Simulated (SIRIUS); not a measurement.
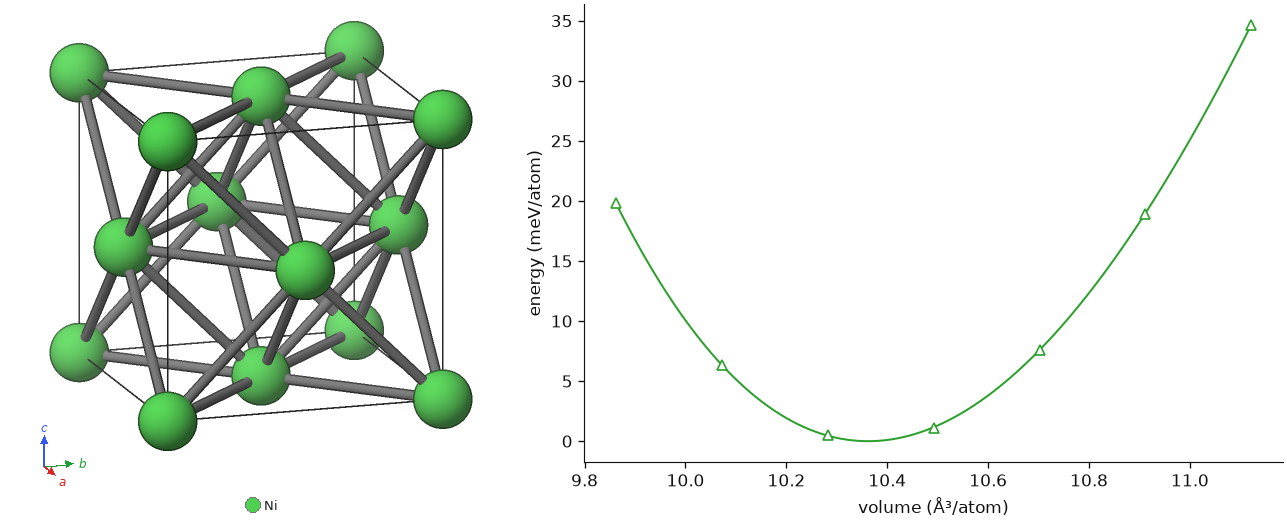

The plot gives the computed energy against volume for Ni, space group Fm-3m (No. 225). The conventional cell is drawn beside the plot.

The given structure:
```
Ni
1.0
     0.00000    1.73757    1.73757
     1.73757    0.00000    1.73757
     1.73757    1.73757    0.00000
Ni
1
Direct
  0.00000 0.00000 0.00000
```

Method: all-electron LAPW DFT, collinear spins; energies at scaled volumes of the given cell, shape and fractions fixed, counted from the fit's minimum, third-order Birch-Murnaghan fit (SIRIUS 7.12.0). Level: PBEsol, collinear spin.

```csv
setting,value
k mesh,13×13×13
occupations,Fermi–Dirac
smearing width,0.05 eV
potentials,all electron FP LAPW
program settings,"basis apw+lo standard, gk cutoff 3.93 1/bohr, pw cutoff 20 1/bohr"
```

What equilibrium volume and bulk modulus follow from the curve?

Answer. A third-order Birch–Murnaghan fit gives V0 = 10.36 Å³/atom, B0 = 235 GPa and B′ = 5.9.

Time and hardware: the PBEsol equation of state behind this needed 3.2 min of wall time on one thread of Arm Neoverse V2. The host was shared with other jobs.
